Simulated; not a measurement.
# Ti: other elements on the same sites, part 2 of 3

The structure type of Ti is kept and its elements are changed: Ti → Mn; Ti → Ir. Wanted are volume, gap and formation energy of each.

DFT PBE, scalar-relativistic, plane waves, PAW. Earlier steps stand in the parts before.

## 8. Rough relaxation on the coarse mesh (Ir)

input.yaml reads:

```yaml
crystal:
  lattice:
    - [4.1992390048, 0.0, 0.0]
    - [-2.0996195024, 3.6366476547, 0.0]
    - [0.0, 0.0, 2.5969812355]
  atoms:
    - { symbol: Ir, position: [0.0, 0.0, 0.0] }
    - { symbol: Ir, position: [0.3333333333, 0.6666666667, 0.5] }
    - { symbol: Ir, position: [0.6666666667, 0.3333333333, 0.5] }
basis:
  ecutwfc: 420
kpoints:
  mp_grid: { grid: [6, 6, 8] }
hamiltonian:
  xc: pbe
scf:
  occupations: { method: gaussian, width: 0.1 }
output:
  forces: true
  stress: true
  eigenvalues: true
relax:
  adjacent_minimum: "off"
  f_tol: 0.05
  max_steps: 60
  cell: { stress_tol: 0.5 }
```

On the command line:

```
$ dft run input.yaml --threads 1 --pin off --max-ram 2560MiB --backend cpu --events-out ev --progress --plain --runs-dir out
```

The log of the run:

```text
Warning: RAYON_NUM_THREADS=1 ignored (pool sized by the plan → 1); use --threads N
Engine: dft, x86_64-unknown-linux-gnu
Pseudopotentials: kind: paw
Pseudopotential: Ir, paw, valence charge 17, recommended cutoff 420 eV (normal), Ir.paw
Functional definition: PBE
  parameter kappa = 0.804
  parameter beta = 0.06672455060314922
  exchange = pbe_x(kappa = kappa, mu = beta*pi^2/3)
  correlation = pbe_c(beta = beta)
Crystal: 3 atoms, lattice volume = 39.659 Å³
Basis set: ecut = 420 eV, 771 PW (Γ), exchange–correlation on 60×60×36 points (8 copies of the dense FFT grid, shifted against one another)
Bands: 31, of which v1, the nominal top of the filled ones, is band 26 counted from 1 (25 counted from 0)
Symmetry: 24 space group operations
Space group: P6/mmm (ITA 191), of the structure as read, at distance tolerance 3.4e-5 Å
k-points: 35 of 288
Non-local potential: Ir, projectors of the file, l = 0: 3, l = 1: 2, l = 2: 2, l = 3: 1
PAW form: soft (Blöchl's): semilocal exchange-correlation on the pseudo side does not see the compensation charge
PAW one-centre angular grid: Ir, 590 points (default); XC on 64 Gauss nodes
Initial density: superposition of atomic densities (neutral atoms: chi_scale 0, normalization atom), corrected by the library's trained network
Initial wavefunctions: pseudopotential atomic-orbital guess
Functional: x = pbe(κ = 0.804, μ = 0.2195149727645171), c = pbe(β = 0.06672455060314922)
SCF iter   1: F=—  HF=-35804.159420 eV  |F-HF|=—  |Δ(HF+E_count)|=         —  Δρ=1.15e-2  dr2=2.00e-2  ethr=1.77e-3  ⟨swp⟩=5.4  Hψ=3860  notcnv=0
preconditioner: auto → none  [metal: Δε(μ)=0.039 eV  Ē_g=8.125 eV  σ=0.100 eV  W_gap=0.21  n_scr=8 (ndim 8)  ℏωp=30.6 eV  f_vac=0.000  D(μ)=3.98/eV (n_scr^D=56)  sad-step TF]
SCF iter   2: F=—  HF=-35804.159084 eV  |F-HF|=—  |Δ(HF+E_count)|=   3.37e-4  Δρ=6.24e-3  dr2=7.50e-3  ethr=3.91e-5  ⟨swp⟩=1.8  Hψ=1498  notcnv=0
SCF iter   3: F=—  HF=-35804.159022 eV  |F-HF|=—  |Δ(HF+E_count)|=   6.16e-5  Δρ=7.11e-4  dr2=2.58e-4  ethr=1.47e-5  ⟨swp⟩=2.3  Hψ=1638  notcnv=0
SCF iter   4: F=—  HF=-35804.159000 eV  |F-HF|=—  |Δ(HF+E_count)|=   2.19e-5  Δρ=3.28e-4  dr2=2.43e-5  ethr=5.06e-7  ⟨swp⟩=2.1  Hψ=1593  notcnv=0
SCF iter   5: F=—  HF=-35804.158962 eV  |F-HF|=—  |Δ(HF+E_count)|=   3.81e-5  Δρ=4.52e-5  dr2=3.76e-7  ethr=4.77e-8  ⟨swp⟩=2.3  Hψ=1758  notcnv=0
SCF iter   6: F=-35804.158962 eV  HF=-35804.158962 eV  |F-HF|=5.13e-9  |Δ(HF+E_count)|=   5.52e-8  Δρ=6.42e-6  dr2=8.18e-9  ethr=1.96e-10  ⟨swp⟩=6.2  Hψ=4160  notcnv=0
SCF 1 converged in 6 iterations: F = -35804.158962 eV  dr2 = 8.18e-9
relax step   1: F+E_penalty+E_count = -35804.15896201 eV  Δ(F+E_penalty+E_count) = +0.000e0 eV  max|allowed force component| = 7.710e-17 eV/Å  Δτ_max = 0.0000 Å  P = +54.395 GPa  Ω = 39.659 Å³  (6 SCF iters, dr2 threshold 1.00e-7 eV, accepted)
Crystal: 3 atoms, lattice volume = 45.602 Å³
Basis set: ecut = 420 eV, 915 PW (Γ), exchange–correlation on 60×60×36 points (8 copies of the dense FFT grid, shifted against one another)
Initial density: handed on by an earlier stage of this run
Initial wavefunctions: those handed on with the density
iter 1 solved again at ethr=9.32e-5 eV; its pass at ethr=3.10e-3 eV (dr2=4.75e-2 eV) is discarded
SCF iter   1: F=—  HF=-35804.926058 eV  |F-HF|=—  |Δ(HF+E_count)|=         —  Δρ=8.48e-3  dr2=4.76e-2  ethr=9.32e-5  ⟨swp⟩=1.0  Hψ=4841  notcnv=0
preconditioner: auto → none  [metal: Δε(μ)=0.003 eV  Ē_g=6.778 eV  σ=0.100 eV  W_gap=0.02  n_scr=8 (ndim 8)  ℏωp=28.6 eV  f_vac=0.000  D(μ)=5.57/eV (n_scr^D=70)]
SCF iter   2: F=—  HF=-35804.924650 eV  |F-HF|=—  |Δ(HF+E_count)|=   1.41e-3  Δρ=3.69e-3  dr2=8.18e-3  ethr=9.32e-5  ⟨swp⟩=1.0  Hψ=1085  notcnv=0
SCF iter   3: F=—  HF=-35804.924734 eV  |F-HF|=—  |Δ(HF+E_count)|=   8.37e-5  Δρ=5.45e-4  dr2=1.73e-4  ethr=1.60e-5  ⟨swp⟩=1.0  Hψ=1085  notcnv=0
SCF iter   4: F=—  HF=-35804.924720 eV  |F-HF|=—  |Δ(HF+E_count)|=   1.40e-5  Δρ=7.10e-5  dr2=1.15e-6  ethr=3.39e-7  ⟨swp⟩=2.2  Hψ=1368  notcnv=0
iter 5 did not close the SCF: its close was put off for the readings that it lacked (scf_convergence_deferred on its scf_iter line)
SCF iter   5: F=-35804.924720 eV  HF=-35804.924720 eV  |F-HF|=4.98e-9  |Δ(HF+E_count)|=   8.25e-8  Δρ=1.89e-5  dr2=3.90e-8  ethr=2.26e-9  ⟨swp⟩=2.0  Hψ=1565  notcnv=0
SCF iter   6: F=-35804.924720 eV  HF=-35804.924720 eV  |F-HF|=3.98e-9  |Δ(HF+E_count)|=   1.42e-8  Δρ=3.73e-6  dr2=5.58e-9  ethr=7.65e-11  ⟨swp⟩=2.0  Hψ=3570  notcnv=0
SCF 2 converged in 6 iterations: F = -35804.924720 eV  dr2 = 5.58e-9
relax step   2: F+E_penalty+E_count = -35804.92472014 eV  Δ(F+E_penalty+E_count) = -7.658e-1 eV  max|allowed force component| = 1.203e-16 eV/Å  Δτ_max = 0.0000 Å  P = -5.213 GPa  Ω = 45.602 Å³  energy of the carried Pulay correction = -3.674e-3 eV  (6 SCF iters, dr2 threshold 3.00e-7 eV, accepted)
Crystal: 3 atoms, lattice volume = 45.012 Å³
Basis set: ecut = 420 eV, 903 PW (Γ), exchange–correlation on 60×60×36 points (8 copies of the dense FFT grid, shifted against one another)
iter 1 solved again at ethr=6.77e-7 eV; its pass at ethr=3.10e-3 eV (dr2=3.45e-4 eV) is discarded
SCF iter   1: F=—  HF=-35804.936970 eV  |F-HF|=—  |Δ(HF+E_count)|=         —  Δρ=7.64e-4  dr2=3.25e-4  ethr=6.77e-7  ⟨swp⟩=1.0  Hψ=4733  notcnv=0
preconditioner: auto → none  [metal: Δε(μ)=0.027 eV  Ē_g=6.899 eV  σ=0.100 eV  W_gap=0.15  n_scr=8 (ndim 8)  ℏωp=28.8 eV  f_vac=0.000  D(μ)=5.10/eV (n_scr^D=68)]
SCF iter   2: F=—  HF=-35804.936943 eV  |F-HF|=—  |Δ(HF+E_count)|=   2.73e-5  Δρ=3.17e-4  dr2=4.85e-5  ethr=6.37e-7  ⟨swp⟩=1.0  Hψ=1086  notcnv=0
SCF iter   3: F=—  HF=-35804.936923 eV  |F-HF|=—  |Δ(HF+E_count)|=   1.95e-5  Δρ=6.25e-5  dr2=1.90e-6  ethr=9.51e-8  ⟨swp⟩=1.0  Hψ=1085  notcnv=0
iter 4 did not close the SCF: its close was put off for the readings that it lacked (scf_convergence_deferred on its scf_iter line)
SCF iter   4: F=-35804.936923 eV  HF=-35804.936923 eV  |F-HF|=6.04e-9  |Δ(HF+E_count)|=   4.21e-8  Δρ=7.15e-6  dr2=1.21e-8  ethr=3.73e-9  ⟨swp⟩=1.5  Hψ=1165  notcnv=0
iter 5 did not close the SCF: its close was put off for the readings that it lacked (scf_convergence_deferred on its scf_iter line)
SCF iter   5: F=-35804.936923 eV  HF=-35804.936923 eV  |F-HF|=1.24e-10  |Δ(HF+E_count)|=   2.15e-9  Δρ=1.73e-6  dr2=4.86e-10  ethr=2.37e-11  ⟨swp⟩=2.0  Hψ=1547  notcnv=0
SCF iter   6: F=-35804.936923 eV  HF=-35804.936923 eV  |F-HF|=3.64e-11  |Δ(HF+E_count)|=  3.64e-11  Δρ=4.24e-7  dr2=4.80e-11  ethr=1.00e-12  ⟨swp⟩=1.0  Hψ=2939  notcnv=0
SCF 3 converged in 6 iterations: F = -35804.936923 eV  dr2 = 4.80e-11
relax step   3: F+E_penalty+E_count = -35804.93692319 eV  Δ(F+E_penalty+E_count) = -1.220e-2 eV  max|allowed force component| = 1.126e-16 eV/Å  Δτ_max = 0.0000 Å  P = -1.174 GPa  Ω = 45.012 Å³  energy of the carried Pulay correction = -3.332e-3 eV  (6 SCF iters, dr2 threshold 3.00e-7 eV, accepted)
Crystal: 3 atoms, lattice volume = 44.850 Å³
iter 1 solved again at ethr=4.39e-8 eV; its pass at ethr=3.10e-3 eV (dr2=2.24e-5 eV) is discarded
SCF iter   1: F=—  HF=-35804.937646 eV  |F-HF|=—  |Δ(HF+E_count)|=         —  Δρ=2.09e-4  dr2=2.46e-5  ethr=4.39e-8  ⟨swp⟩=2.0  Hψ=4641  notcnv=0
preconditioner: auto → none  [metal: Δε(μ)=0.020 eV  Ē_g=6.936 eV  σ=0.100 eV  W_gap=0.11  n_scr=8 (ndim 8)  ℏωp=28.8 eV  f_vac=0.000  D(μ)=5.10/eV (n_scr^D=68)]
SCF iter   2: F=—  HF=-35804.937618 eV  |F-HF|=—  |Δ(HF+E_count)|=   2.80e-5  Δρ=8.73e-5  dr2=3.69e-6  ethr=4.39e-8  ⟨swp⟩=1.0  Hψ=1086  notcnv=0
iter 3 did not close the SCF: its close was put off for the readings that it lacked (scf_convergence_deferred on its scf_iter line)
SCF iter   3: F=-35804.937617 eV  HF=-35804.937618 eV  |F-HF|=1.15e-7  |Δ(HF+E_count)|=   2.69e-9  Δρ=1.79e-5  dr2=1.61e-7  ethr=7.24e-9  ⟨swp⟩=1.0  Hψ=1085  notcnv=0
iter 4 did not close the SCF: its close was put off for the readings that it lacked (scf_convergence_deferred on its scf_iter line)
SCF iter   4: F=-35804.937618 eV  HF=-35804.937618 eV  |F-HF|=7.57e-10  |Δ(HF+E_count)|=   2.43e-9  Δρ=2.23e-6  dr2=1.34e-9  ethr=3.16e-10  ⟨swp⟩=2.3  Hψ=1461  notcnv=0
iter 5 did not close the SCF: its close was put off for the readings that it lacked (scf_convergence_deferred on its scf_iter line)
SCF iter   5: F=-35804.937618 eV  HF=-35804.937618 eV  |F-HF|=7.28e-12  |Δ(HF+E_count)|=  3.57e-10  Δρ=5.31e-7  dr2=3.84e-11  ethr=2.62e-12  ⟨swp⟩=2.5  Hψ=1709  notcnv=0
SCF iter   6: F=-35804.937618 eV  HF=-35804.937618 eV  |F-HF|=1.46e-11  |Δ(HF+E_count)|=  7.28e-12  Δρ=8.54e-8  dr2=1.93e-12  ethr=1.00e-12  ⟨swp⟩=1.0  Hψ=2310  notcnv=0
SCF 4 converged in 6 iterations: F = -35804.937618 eV  dr2 = 1.93e-12
relax step   4: F+E_penalty+E_count = -35804.93761758 eV  Δ(F+E_penalty+E_count) = -6.944e-4 eV  max|allowed force component| = 1.203e-16 eV/Å  Δτ_max = 0.0000 Å  P = -0.012 GPa  Ω = 44.850 Å³  energy of the carried Pulay correction = -3.238e-3 eV  (6 SCF iters, dr2 threshold 3.00e-7 eV, accepted)
Basis set: ecut = 420 eV, 903 PW (Γ), exchange–correlation on 60×60×40 points (8 copies of the dense FFT grid, shifted against one another)
Initial wavefunctions: pseudopotential atomic-orbital guess (no wavefunctions were taken with the density)
iter 1 solved again at ethr=5.25e-8 eV; its pass at ethr=3.10e-3 eV (dr2=2.68e-5 eV) is discarded
SCF iter   1: F=—  HF=-35804.939208 eV  |F-HF|=—  |Δ(HF+E_count)|=         —  Δρ=8.51e-4  dr2=1.06e-5  ethr=5.25e-8  ⟨swp⟩=3.0  Hψ=6432  notcnv=0
preconditioner: auto → none  [metal: Δε(μ)=0.020 eV  Ē_g=6.936 eV  σ=0.100 eV  W_gap=0.11  n_scr=8 (ndim 8)  ℏωp=28.8 eV  f_vac=0.000  D(μ)=5.11/eV (n_scr^D=68)]
SCF iter   2: F=—  HF=-35804.939583 eV  |F-HF|=—  |Δ(HF+E_count)|=   3.75e-4  Δρ=4.23e-4  dr2=2.49e-6  ethr=2.08e-8  ⟨swp⟩=1.0  Hψ=1085  notcnv=0
SCF iter   3: F=—  HF=-35804.939698 eV  |F-HF|=—  |Δ(HF+E_count)|=   1.14e-4  Δρ=1.51e-5  dr2=2.90e-8  ethr=4.88e-9  ⟨swp⟩=1.1  Hψ=1167  notcnv=0
iter 4 did not close the SCF: its close was put off for the readings that it lacked (scf_convergence_deferred on its scf_iter line)
SCF iter   4: F=-35804.939698 eV  HF=-35804.939698 eV  |F-HF|=3.46e-9  |Δ(HF+E_count)|=   1.02e-7  Δρ=3.43e-6  dr2=1.38e-9  ethr=5.69e-11  ⟨swp⟩=2.1  Hψ=1871  notcnv=0
iter 5 did not close the SCF: its close was put off for the readings that it lacked (scf_convergence_deferred on its scf_iter line)
SCF iter   5: F=-35804.939698 eV  HF=-35804.939698 eV  |F-HF|=1.16e-10  |Δ(HF+E_count)|=   3.75e-9  Δρ=7.47e-7  dr2=9.49e-11  ethr=2.70e-12  ⟨swp⟩=2.4  Hψ=1837  notcnv=0
SCF iter   6: F=-35804.939698 eV  HF=-35804.939698 eV  |F-HF|=1.46e-11  |Δ(HF+E_count)|=  1.53e-10  Δρ=1.29e-7  dr2=4.49e-12  ethr=1.00e-12  ⟨swp⟩=2.0  Hψ=3112  notcnv=0
SCF 5 converged in 6 iterations: F = -35804.939698 eV  dr2 = 4.49e-12
relax step   5: F+E_penalty+E_count = -35804.93969770 eV  Δ(F+E_penalty+E_count) = -2.080e-3 eV  max|allowed force component| = 1.126e-16 eV/Å  Δτ_max = 0.0000 Å  P = -0.023 GPa  Ω = 44.850 Å³  stress off target by 2.50e-2 GPa  SCF on the basis re-selected at this cell (its energy is not comparable with the rows above)  (6 SCF iters)
basis re-selected at this cell: Δ(F+E_penalty+E_count) = -2.080e-3 eV, ΔP = -0.010 GPa vs the last step (what re-selecting the basis moved, of the pressure what is left beyond the Pulay correction that the steps carried, after the strain that the cell walked since its last selection, with what the two solves' SCF thresholds leave and, on support functions, any second-order correction that the steps lacked; it is no measure of the basis error at this ecutwfc). The dense FFT grid was sized anew with the basis: this SCF ran on 30×30×20 points, the steps before it on 30×30×18, so part of this shift can come from that change (see relax.cell in the input reference). This SCF's stress stands 2.50e-2 GPa from its target on what of the cell is left free (relax.cell.stress_tol is 5.00e-1 GPa) and its largest allowed force component is 1.13e-16 eV/Å (relax.f_tol is 5.00e-2 eV/Å): within both
SCF converged after 6 iterations
Free energy (F): -35804.939698 eV
Harris-Foulkes:  -35804.939698 eV  (|F-HF|=1.46e-11)
Internal energy: -35804.914179 eV  (E = F + TS)
E sigma→0 (E₀):  -35804.926938 eV
Entropy (-TS):   -0.025519 eV (-8.506 meV/atom)
Fermi energy:    24.097386 eV
--- Per-component energies (eV) ---
  E_band       = -322.392656
  E_kinetic    = 1866.313606
  E_local      = -3409.365457  (includes V_loc(G=0)·N_el)
  E_nonlocal   = 218.678118
  E_hartree    = 1298.015172
  E_xc         = -802.435668
  E_vxc        = -898.290941  (∫ρ·V_xc dr)
  E_paw        = -27670.310662  (= ΣΔE_a)
  E_vpaw       = -695.758540  (= ΣTr[D̂ρ^β])
  E_aug_tail   = 0.000202  (compensation charges beyond the density's cutoff)
  E_ewald      = -7305.809490
  E_smearing   = -0.025519  (= −TS)
  E_closure    = -0.000000  (closes the sum)
  Σ components = -35804.939698   (vs F -35804.939698, Δ=0.00e0)
--- Forces (eV/Å), atoms counted from 1 ---
  atom   1  Ir    -0.00000000    -0.00000000     0.00000000
  atom   2  Ir    -0.00000000    -0.00000000     0.00000000
  atom   3  Ir    -0.00000000     0.00000000     0.00000000
  max |Σ_I F_I| component: 1.85e-17 eV/Å
--- Stress (GPa, compression-positive) ---
       -0.025042      -0.000000       0.000000
       -0.000000      -0.025042       0.000000
        0.000000       0.000000      -0.018033
  P = ⅓ Tr σ = -0.0227 GPa (-0.227 kbar)
--- Band table (eV; the first three rows and the last of 35) ---
  k-point 0: bands = ["-68.6236", "-68.5349", "-68.4751", "-25.8206", "-25.8206", "-25.4381", "-25.4381", "-25.2833", "-25.1147", "-25.1055", "-25.1055", "-25.0424", "13.5404", "17.1929", "19.3939", "19.7151", "19.7151", "19.7156", "19.7156", "20.1520", "21.1559", "21.1559", "22.0989", "22.0989", "22.1520", "22.1520", "25.2010", "25.2010", "29.9526", "31.2392", "32.3796"]
  k-point 1: bands = ["-68.6197", "-68.5316", "-68.4721", "-25.8136", "-25.8136", "-25.4198", "-25.4198", "-25.3437", "-25.1864", "-25.1122", "-25.1122", "-25.1046", "13.9792", "17.6711", "19.3148", "19.3148", "19.3858", "19.3858", "20.0806", "20.6279", "20.9083", "20.9083", "22.1261", "22.1261", "22.6355", "22.6355", "24.9561", "24.9561", "29.7682", "31.3268", "32.6862"]
  k-point 2: bands = ["-68.6102", "-68.5235", "-68.4648", "-25.7966", "-25.7966", "-25.4863", "-25.3701", "-25.3701", "-25.3588", "-25.2529", "-25.1339", "-25.1339", "15.1406", "18.4243", "18.4243", "18.6947", "18.6947", "18.7788", "20.8723", "20.8723", "21.8754", "21.8754", "22.0036", "22.0712", "23.3669", "23.3669", "24.6658", "24.6658", "29.3313", "31.5543", "32.9350"]
  k-point 34: bands = ["-68.5546", "-68.5546", "-68.4545", "-25.9304", "-25.5794", "-25.5693", "-25.5693", "-25.4994", "-25.4994", "-25.2054", "-25.2054", "-25.1537", "16.8333", "18.1875", "18.1875", "18.4868", "19.1978", "19.1978", "20.1228", "20.1228", "21.3646", "21.3646", "22.4387", "24.5114", "25.1880", "25.2814", "25.6333", "25.6333", "28.9180", "28.9180", "30.4232"]
--- Relaxed structure (4 steps of the walk, 4 accepted, 1 SCFs on fresh bases) ---
  F+E_penalty+E_count = -35804.93969770 eV   max|allowed force component| = 1.126e-16 eV/Å   (the final SCF, on the basis selected at the relaxed cell)
  cell:  # Å, volume = 44.8500 Å³
    - [4.379684560526055, 1.2648225418058321e-33, 0.0]
    - [-2.1898422802630275, 3.792918089978049, 0.0]
    - [0.0, 0.0, 2.6998906719725433]
  atoms:
    - { symbol: Ir, position: [1.8604485045183426e-34, -3.6225384065151186e-35, 0.0] }
    - { symbol: Ir, position: [0.3333333333333333, 0.6666666666666666, 0.49999999999999994] }
    - { symbol: Ir, position: [0.6666666666666665, 0.3333333333333333, 0.49999999999999994] }
```

Wall time 10 s (1 thread of Intel Xeon Platinum 8375C at 2.90GHz (Ice Lake), shared host); peak memory 0.41 GiB.

Relaxation path:

```csv
step,E - E(step 1) (eV/cell),largest force component (eV/Å),pressure (GPa),volume (Å³)
1,0.0000,0.0000,54.39,39.66
2,-0.7658,0.0000,-5.21,45.60
3,-0.7780,0.0000,-1.17,45.01
4,-0.7787,0.0000,-0.01,44.85
5,-0.7807,0.0000,-0.02,44.85
```

Step 1 is the start. Step 5 repeats the geometry before it on a plane-wave basis chosen anew for that cell, so its energy need not be comparable with the rows above.

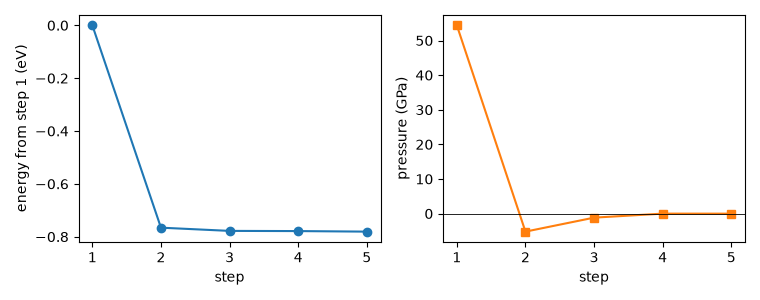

Energy and pressure along the relaxation.

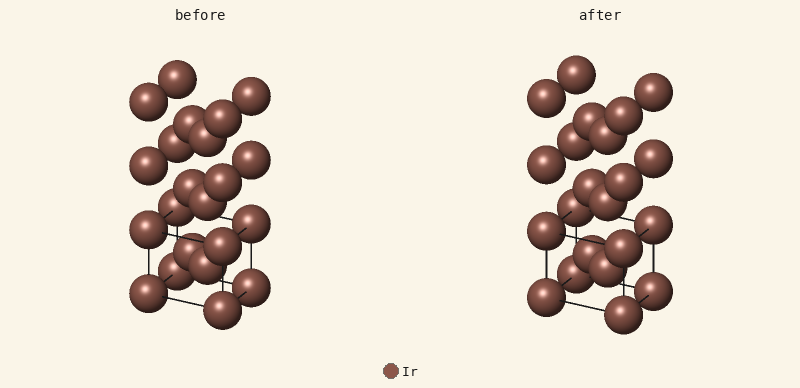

The structure before (left) and after (right) the relaxation, drawn at the same scale.

|  | before | after | change |
| --- | --- | --- | --- |
| a (Å) | 4.199 | 4.380 | +4.3 % |
| b (Å) | 4.199 | 4.380 | +4.3 % |
| c (Å) | 2.597 | 2.700 | +4.0 % |
| volume (Å³/atom) | 13.22 | 14.95 | +13.1 % |
| shortest distance (Å) | 2.424 | 2.529 | +4.3 % |
| space group (0.01 Å) | P6/mmm | P6/mmm | same |

Forces and stress were held to the start's 24 operations: a distortion of lower symmetry was not tested.

## 9. The relaxation (Ir)

input.yaml reads:

```yaml
crystal:
  lattice:
    - [4.3796845605, 0.0, 0.0]
    - [-2.1898422803, 3.79291809, 0.0]
    - [0.0, 0.0, 2.699890672]
  atoms:
    - { symbol: Ir, position: [0.0, 0.0, 0.0] }
    - { symbol: Ir, position: [0.3333333333, 0.6666666667, 0.5] }
    - { symbol: Ir, position: [0.6666666667, 0.3333333333, 0.5] }
basis:
  ecutwfc: 420
kpoints:
  mp_grid: { grid: [12, 12, 16] }
hamiltonian:
  xc: pbe
scf:
  occupations: { method: gaussian, width: 0.1 }
output:
  forces: true
  stress: true
  eigenvalues: true
relax:
  adjacent_minimum: "off"
  f_tol: 0.01
  max_steps: 60
  cell: { stress_tol: 0.1 }
```

On the command line:

```
$ dft run input.yaml --threads 1 --pin off --max-ram 2560MiB --backend cpu --events-out ev --progress --plain --runs-dir out
```

The log of the run, cut to the lines that bear on the results:

```text
Warning: RAYON_NUM_THREADS=1 ignored (pool sized by the plan → 1); use --threads N
[...]
Pseudopotentials: kind: paw
Pseudopotential: Ir, paw, valence charge 17, recommended cutoff 420 eV (normal), Ir.paw
Functional definition: PBE
[...]
Crystal: 3 atoms, lattice volume = 44.850 Å³
Basis set: ecut = 420 eV, 903 PW (Γ), exchange–correlation on 60×60×40 points (8 copies of the dense FFT grid, shifted against one another)
[...]
  cell:  # Å, volume = 44.8576 Å³
    - [4.381340822380557, 2.8878392542938255e-11, -1.6812980510645282e-20]
    - [-2.190670411215288, 3.794352454804927, 8.406490255417379e-21]
    - [-1.0364492835474974e-20, -8.781130326826205e-34, 2.6983095261618164]
  atoms:
    - { symbol: Ir, position: [1.5463454572418722e-35, -5.641888671778836e-36, -1.8111358157653425e-71] }
    - { symbol: Ir, position: [0.3333333333333333, 0.6666666666666667, 0.5] }
    - { symbol: Ir, position: [0.6666666666666666, 0.3333333333333333, 0.5] }
```

Wall time 36 s (1 thread of Intel Xeon Platinum 8375C at 2.90GHz (Ice Lake), shared host); peak memory 0.52 GiB.

Relaxation path:

| step | E - E(step 1) (eV/cell) | largest force component (eV/Å) | pressure (GPa) | volume (Å³) |
| --- | --- | --- | --- | --- |
| 1 | 0.0000 | 0.0000 | 0.09 | 44.85 |
| 2 | 0.0000 | 0.0000 | -0.15 | 44.88 |
| 3 | 0.0000 | 0.0000 | 0.01 | 44.86 |
| 4 | 0.0000 | 0.0000 | 0.01 | 44.86 |

Step 1 is the start. Step 4 repeats the geometry before it on a plane-wave basis chosen anew for that cell, so its energy need not be comparable with the rows above.

|  | before | after | change |
| --- | --- | --- | --- |
| a (Å) | 4.380 | 4.381 | 0.0 % |
| b (Å) | 4.380 | 4.381 | 0.0 % |
| c (Å) | 2.700 | 2.698 | -0.1 % |
| volume (Å³/atom) | 14.95 | 14.95 | 0.0 % |
| shortest distance (Å) | 2.529 | 2.530 | 0.0 % |
| space group (0.01 Å) | P6/mmm | P6/mmm | same |

Forces and stress were held to the start's 24 operations: a distortion of lower symmetry was not tested.

## 10. A further run, with the input changed

Edit input.yaml of step 9 so:

```diff
@@ -6,3 +6,3 @@
   atoms:
-    - { symbol: Ir, position: [0.0, 0.0, 0.0] }
+    - { symbol: ir, position: [0.0, 0.0, 0.0] }
     - { symbol: Ir, position: [0.3333333333, 0.6666666667, 0.5] }
@@ -17,6 +17,7 @@
   occupations: { method: gaussian, width: 0.1 }
+  max_iter: 75
 output:
   forces: true
+  eigenvalues: true
   stress: true
-  eigenvalues: true
 relax:
```

On the command line:

```
$ dft run input.yaml --threads 1 --pin off --max-ram 2560MiB --backend cpu --events-out ev --progress --plain --runs-dir out
```

The log of the run:

```text
Error: YAML parse error: error: line 7 column 17: `ir` is not an element symbol (H … Og, case-exact)
 --> <input>:7:17
  |
5 |     - [0.0, 0.0, 2.699890672]
6 |   atoms:
7 |     - { symbol: ir, position: [0.0, 0.0, 0.0] }
  |                 ^ `ir` is not an element symbol (H … Og, case-exact)
8 |     - { symbol: Ir, position: [0.3333333333, 0.6666666667, 0.5] }
9 |     - { symbol: Ir, position: [0.6666666667, 0.3333333333, 0.5] }
  |
```

Wall time 0.03 s (1 thread of Intel Xeon Platinum 8375C at 2.90GHz (Ice Lake), shared host); peak memory 0.028 GiB.

## 11. Diagnosis

The program refused the input before any cycle. It says: «line 7 column 17: `ir` is not an element symbol (H … Og, case-exact)»

One of the atoms is labelled with something that isn't a chemical symbol in the accepted spelling.

Fix: write the element's symbol correctly.

(Part 2 of 3 ends here.)
